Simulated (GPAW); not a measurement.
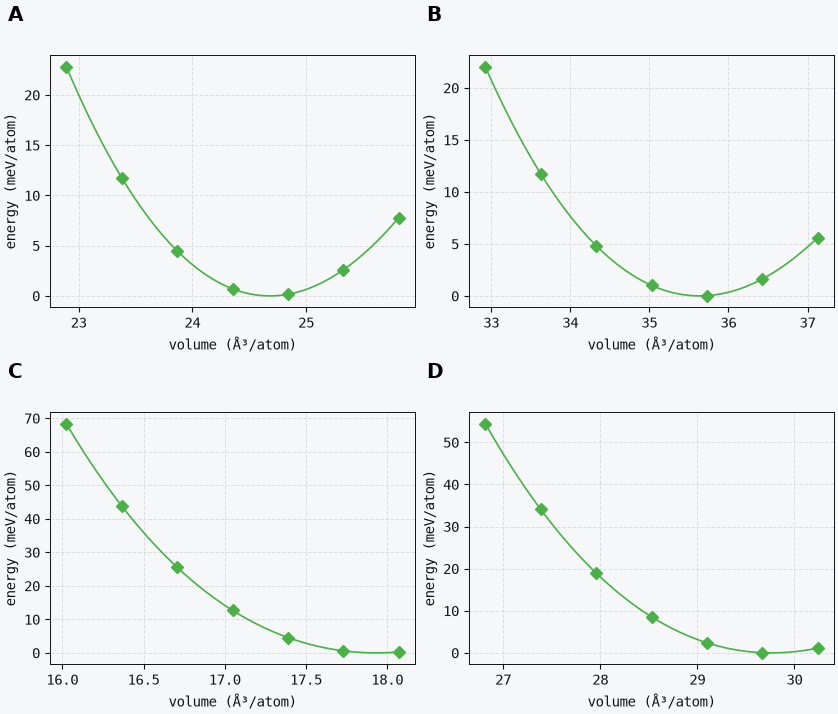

Each panel shows the energy against volume for one of these solids: Ag, Fm-3m (No. 225); Ba₂N, R-3m (No. 166); InAs, P6_3mc (No. 186); Sc, P-1 (No. 2).

Method: PAW DFT in plane waves, on a grid or in atomic orbitals, no spin polarisation; energies at scaled volumes of the given cell, shape and fractions fixed, counted from the fit's minimum, third-order Birch-Murnaghan fit (GPAW 26.7.0). Level: PBE.

> Which panel belongs to which solid?

A is Sc (energy from 0.16 meV/atom to 22.81 meV/atom, V0 24.68 Å³/atom, B0 51 GPa); B is Ba₂N (energy from 0.03 meV/atom to 22.03 meV/atom, V0 35.63 Å³/atom, B0 30.5 GPa); C is Ag (energy from 0.29 meV/atom to 68.36 meV/atom, V0 17.93 Å³/atom, B0 81.8 GPa); D is InAs (energy from 0.05 meV/atom to 54.41 meV/atom, V0 29.76 Å³/atom, B0 49.5 GPa).

For Ag, limits of the calculation: grid eggbox errors.

For Ba₂N, limits of the calculation: shape and atomic fractions are frozen while scaling, which makes layered, chain and framework solids too stiff.

For InAs, limits of the calculation: grid eggbox errors; shape and atomic fractions are frozen while scaling, which makes layered, chain and framework solids too stiff.

For Sc, limits of the calculation: shape and atomic fractions are frozen while scaling, which makes layered, chain and framework solids too stiff.

Timing: 4 timed runs behind this (PBE equation of state) needed 3.2 to 60 min of wall time each, on one thread of AMD EPYC 9R45 (Zen 5) or Arm Neoverse V1. The hosts were shared with other jobs, which can slow a run.
